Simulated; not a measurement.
# Sb_N in GaN: formation energy and charge states

Sb on an N site (Sb_N) in GaN (P6₃mc), in a supercell of 72 atoms, by r²SCAN. Formation energies are given with chemical potentials of the pure elements. For N that is the N-rich limit. Other conditions shift all charge states alike, by an amount that depends on the compounds of Sb too. Each straight piece belongs to one charge state, whose charge is the slope; dots mark the transition levels.

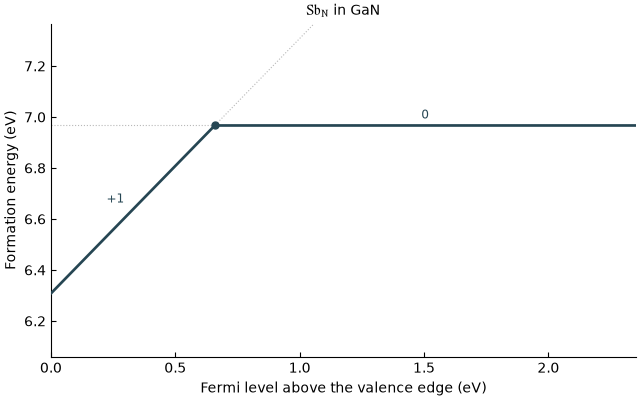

As the Fermi level rises through the gap, the lowest state goes +1 → 0. The transition level is ε(+1/0) = 0.66 eV above the valence edge.

Charge states from +1 to −1 were run. In charge state −1 carriers would sit in a band of the host, so it is left out. The corrections for finite cell size reach 0.54 eV. The gap is 2.35 eV in r²SCAN, as a rule still less than the measured one. Sb is taken from the pure element. If one of its compounds is more stable under these conditions, the defect costs more, by the same amount in every charge state.

Values given without a source come from calculations.

Measured cost of this study's runs, whether or not they are used above, all on 4 threads of Arm Neoverse V1, shared host:

| run | level | formula | atoms | charge | k-mesh | cutoff | runs | wall time |
| --- | --- | --- | --- | --- | --- | --- | --- | --- |
| relaxation of atoms | r2SCAN, spin-polarised | Ga36SbN35 | 72 | -1 | 1×1×1 | 500 eV | 1 | 8.9 min |
| relaxation of atoms | r2SCAN | Ga36SbN35 | 72 | 0 | 1×1×1 | 500 eV | 1 | 3.7 min |
| relaxation of atoms | r2SCAN, spin-polarised | Ga36SbN35 | 72 | +1 | 1×1×1 | 500 eV | 1 | 10 min |
| relaxation of atoms and bands | r2SCAN | GaN | 4 | 0 | 3×3×2 | 500 eV | 1 | 7.4 s |
| SCF and fields at the nuclei, from a saved state | r2SCAN, spin-polarised | Ga36SbN35 | 72 | -1 | 2×2×2 | 500 eV | 1 | 8.9 min |
| SCF, from a saved state | r2SCAN | Ga36SbN35 | 72 | 0 | 2×2×2 | 500 eV | 3 | 3.1 to 3.8 min each |
| SCF and fields at the nuclei, from a saved state | r2SCAN, spin-polarised | Ga36SbN35 | 72 | +1 | 2×2×2 | 500 eV | 1 | 1.9 h |
| SCF and bands | r2SCAN | GaN | 4 | 0 | 6×6×4 | 500 eV | 1 | 5.9 s |
| place-levels (post-processing) | r2SCAN | Ga36SbN35 | 72 | 0 | – | – | 1 | 0.42 s |

Each time is that of one step. Some steps read the files of earlier runs, which need not all be listed here.
